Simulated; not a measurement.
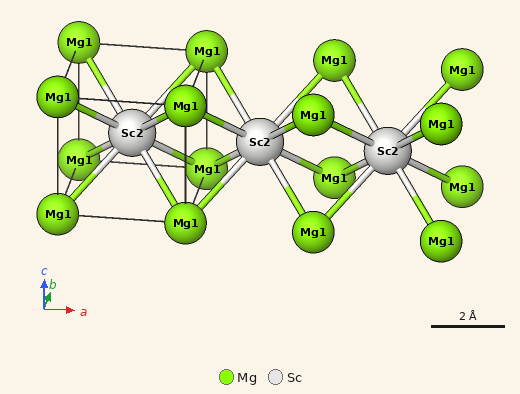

Figure 1. The structure as given in the input (ball-and-stick view of the cell of the calculation, repeated 3 × 1 × 1, seen at an oblique angle; atoms are numbered from 1 in the order of the input). Near neighbours in the crystal (not all of them lie inside the picture): Mg has 8 Sc at 3.09 Å; Sc has 8 Mg at 3.09 Å.

**Run report: MgSc, single-point calculation**

MgSc (Pm-3m, 2 atoms in the cell), computed with DFT, PBEsol, all-electron LAPW, scalar-relativistic; levels and slopes on a fine mesh, independent-particle optical spectra, no spin polarisation.

The structure derives from a Materials Project entry. Figures and captions count atoms from 1; the log counts them from 0 in places.

## The input
```yaml
crystal:
  lattice:
    - [3.56369280943, 0.0, 0.0]
    - [0.0, 3.56369280943, 0.0]
    - [0.0, 0.0, 3.56369280943]
  atoms:
    - { symbol: Mg, position: [0.0, 0.0, 0.0] }
    - { symbol: Sc, position: [0.5, 0.5, 0.5] }
kpoints:
  mp_grid: { grid: [10, 10, 10] }
scf:
  occupations: { method: fermi_dirac, width: 0.08 }
hamiltonian:
  xc: pbesol
  pseudopotentials: { kind: all_electron, lapw: { basis_error: 0.001 } }
output:
  forces: true
  stress: true
  eigenvalues: true
  eigenstates:
    nscf_kmesh: { grid: [16, 16, 16] }
    de_dk: true
    e_range: [-14, 14]
  optics:
    e_range: [0, 25]
    de: 0.2
    sigma: 0.25
    bands: { spectra_wanted_up_to: 25 }
    nscf_kmesh: { grid: [16, 16, 16] }
    drude_damping: 0.1
checkpoint:
  write: ck
  write_wavefunctions: false
```

Launch command:
```bash
dft run input.yaml --threads 1 --pin off --max-ram 3072MiB --backend cpu --events-out ev --progress --plain --runs-dir out
```

## Output
```
LAPW: plane waves up to 6.424 Å⁻¹, error target 1.0e-3 eV per atom; small_component_spin mean_spin; Mg in spheres of 1.394 Å, 10 of its electrons in bands, Dirac shells []; Sc in spheres of 1.693 Å, 11 of its electrons in bands, Dirac shells [] (how accurate: hamiltonian.pseudopotentials.lapw.basis_error, Limitations)
Engine: dft, x86_64-unknown-linux-gnu
Pseudopotentials: kind: all_electron
Pseudopotential: Mg, LAPW, valence charge 10, lapw/all_electron/scalar/gaussian/Mg, Koelling and Harmon's equation, gaussian nucleus
Pseudopotential: Sc, LAPW, valence charge 11, lapw/all_electron/scalar/gaussian/Sc, Koelling and Harmon's equation, gaussian nucleus
Functional definition: PBEsol
  exchange = pbesol_x
  correlation = pbesol_c
Crystal: 2 atoms, lattice volume = 45.259 Å³
Basis set: ecut = 157.207448790616 eV, 203 PW (Γ), exchange–correlation at level 2
Bands: 15, of which v1, the nominal top of the filled ones, is band 11 counted from 1 (10 counted from 0)
Symmetry: 48 space group operations
Space group: Pm-3m (ITA 221), of the structure as read, at distance tolerance 3.6e-5 Å
k-points: 56 of 1000
Non-local potential: Mg, projectors of the file, none
Non-local potential: Sc, projectors of the file, none
Initial density: superposition of atomic densities (chi_scale 0.1, normalization cell, long waves kept (reshape's long-wave potential 0.00 eV rms))
Initial wavefunctions: plane waves of lowest kinetic energy (no species holds an atomic orbital)
Functional: x = pbesol(κ = 0.804, μ = 0.12345679012345678), c = pbesol(β = 0.046)
iter 1 solved again at ethr=2.31e-4 eV; its pass at ethr=1.00e-1 eV (dr2=4.85e-2 eV) is discarded
SCF iter   1: F=—  HF=-26210.916890 eV  |F-HF|=—  |Δ(HF+E_count)|=         —  Δρ=1.08e-2  dr2=4.92e-2  ethr=2.31e-4  ⟨swp⟩=3.1  Hψ=6204  notcnv=0
preconditioner: auto → none  [metal: Δε(μ)=0.085 eV  Ē_g=3.908 eV  σ=0.080 eV  W_gap=0.25  n_scr=6 (ndim 8)  ℏωp=12.3 eV  f_vac=0.000  D(μ)=2.22/eV (n_scr^D=18)  sad-step TF]
SCF iter   2: F=—  HF=-26210.872152 eV  |F-HF|=—  |Δ(HF+E_count)|=   4.47e-2  Δρ=6.40e-3  dr2=2.59e-2  ethr=2.31e-4  ⟨swp⟩=2.5  Hψ=2652  notcnv=0
SCF iter   3: F=—  HF=-26210.863254 eV  |F-HF|=—  |Δ(HF+E_count)|=   8.90e-3  Δρ=3.60e-3  dr2=6.14e-3  ethr=1.24e-4  ⟨swp⟩=2.1  Hψ=2474  notcnv=0
iter 4 solved again at ethr=2.42e-6 eV; its pass at ethr=2.92e-5 eV (dr2=5.08e-4 eV) is discarded
SCF iter   4: F=—  HF=-26210.860934 eV  |F-HF|=—  |Δ(HF+E_count)|=   2.32e-3  Δρ=1.02e-3  dr2=5.07e-4  ethr=2.42e-6  ⟨swp⟩=2.0  Hψ=4112  notcnv=0
SCF iter   5: F=—  HF=-26210.860883 eV  |F-HF|=—  |Δ(HF+E_count)|=   5.03e-5  Δρ=1.75e-4  dr2=1.59e-5  ethr=2.41e-6  ⟨swp⟩=2.0  Hψ=2420  notcnv=0
SCF iter   6: F=—  HF=-26210.860886 eV  |F-HF|=—  |Δ(HF+E_count)|=   2.45e-6  Δρ=1.58e-5  dr2=1.32e-7  ethr=7.57e-8  ⟨swp⟩=2.0  Hψ=2420  notcnv=0
SCF iter   7: F=—  HF=-26210.860886 eV  |F-HF|=—  |Δ(HF+E_count)|=   4.75e-8  Δρ=7.09e-7  dr2=2.35e-10  ethr=6.28e-10  ⟨swp⟩=2.1  Hψ=2424  notcnv=0
SCF iter   8: F=-26210.860886 eV  HF=-26210.860886 eV  |F-HF|=3.64e-12  |Δ(HF+E_count)|=  3.93e-10  Δρ=4.73e-8  dr2=5.81e-13  ethr=1.12e-12  ⟨swp⟩=3.1  Hψ=2569  notcnv=0
SCF 1 converged in 8 iterations: F = -26210.860886 eV  dr2 = 5.81e-13
```

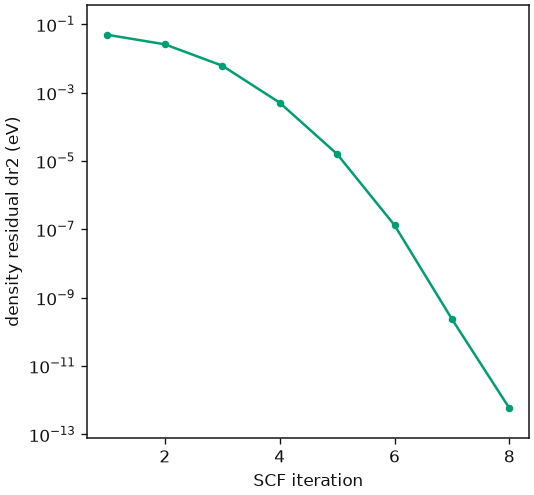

Figure 2. Convergence of the self-consistent field: density residual dr2 against the SCF iteration. The residual falls at every step.

```
NSCF: frozen V_eff on 165 k-points
the basis was enlarged: its passes take 6.1 MiB over the memory plan, 1 of 1 planned eigensolver slots
NSCF: frozen V_eff on 165 k-points
SCF converged after 8 iterations
Free energy (F): -26210.860886 eV
Harris-Foulkes:  -26210.860886 eV  (|F-HF|=3.64e-12)
Internal energy: -26210.810728 eV  (E = F + TS)
E sigma→0 (E₀):  -26210.835807 eV
Entropy (-TS):   -0.050158 eV (-25.079 meV/atom)
Fermi energy:    7.803167 eV
--- Per-component energies (eV) ---
  E_band       = -512.388330
  E_kinetic    = 26394.668766
  E_xc         = -1474.106558
  E_electrostatic = -51131.372936  (all electrons and nuclei)
  E_smearing   = -0.050158  (= −TS)
  E_closure    = 0.000000  (closes the sum)
  E_atoms      = -26204.138164  (free atoms, spherical and without spin; not in F)
  Σ components = -26210.860886   (vs F -26210.860886, Δ=0.00e0)
  Basis errors (estimates in eV, not in F): energy 1.6e-4 per atom: plane waves 1.5e-4 (7.7e-5 summed), levels above the bands 1.4e-20, relativity 1.6e-9, radial functions 8.2e-6, core shells 1.1e-9; eigenvalues (radial functions only) 2.1e-6; not estimated: angular momenta, meshes, grids; target (lapw.basis_error) 1.0e-3; muffin-tin radii Mg 1.394 Å, Sc 1.693 Å
--- Forces (eV/Å), atoms counted from 1 ---
  atom   1  Mg    -0.00000000     0.00000000     0.00000000
  atom   2  Sc     0.00000000    -0.00000000     0.00000000
  max |Σ_I F_I| component: 4.44e-31 eV/Å
--- Stress (GPa, compression-positive) ---
       -0.010374       0.000000       0.000000
        0.000000      -0.010374       0.000000
        0.000000       0.000000      -0.010374
  P = ⅓ Tr σ = -0.0104 GPa (-0.104 kbar)
--- Band table (eV; the first three rows and the last of 56) ---
  k-point 0: bands = ["-66.8272", "-41.7099", "-33.7753", "-33.7753", "-33.7753", "-20.3799", "-20.3799", "-20.3799", "1.7694", "7.6701", "7.6701", "10.2723", "10.2723", "10.2723", "13.1001"]
  k-point 1: bands = ["-66.8272", "-41.7093", "-33.7758", "-33.7753", "-33.7753", "-20.3890", "-20.3792", "-20.3792", "1.8995", "7.6275", "7.7216", "10.1106", "10.1106", "10.2853", "12.4924"]
  k-point 2: bands = ["-66.8271", "-41.7076", "-33.7769", "-33.7751", "-33.7751", "-20.4127", "-20.3773", "-20.3773", "2.2832", "7.3859", "7.8634", "9.7669", "9.7669", "10.3194", "11.5920"]
  k-point 55: bands = ["-66.8266", "-41.6901", "-33.7793", "-33.7793", "-33.7793", "-20.4520", "-20.4520", "-20.4520", "6.8176", "6.8176", "6.8176", "10.8279", "10.8279", "10.8279", "11.0338"]
--- Fermi surface from the table of eigenstates, both spin states counted (twice the sheets' area in a run without spin) ---
  How far the three rows differ hints at the mesh's error and does not bound it.
  reading                E - E_F (eV)   area (Å⁻²)  resistivity times mean free path along x, y, z (Ω·m²), under one mean free path over the surface
  by tetrahedra               -0.0107       32.828  9.3126e-16  9.3126e-16  9.3126e-16
  by the states' slopes       -0.0101       27.871  1.0969e-15  1.0969e-15  1.0969e-15
  on every second point        0.0027       31.926  9.5757e-16  9.5757e-16  9.5757e-16
```

## Summary

```tsv
quantity	value
outcome	converged
space group (tolerance 0.01 Å)	Pm-3m (221)
electrons in bands (core shells apart)	21
free energy	−26210.8609 eV
Fermi energy	7.803 eV
pressure	−0.01 GPa
largest force (length of the vector)	under 0.001 eV/Å
hardware	1 thread of Intel Xeon (Granite Rapids), 64 GiB of memory available, shared host
wall time	37 s
peak memory	0.39 GiB
```

## Remarks

The program warns: the optical spectrum is taken on partly filled bands.
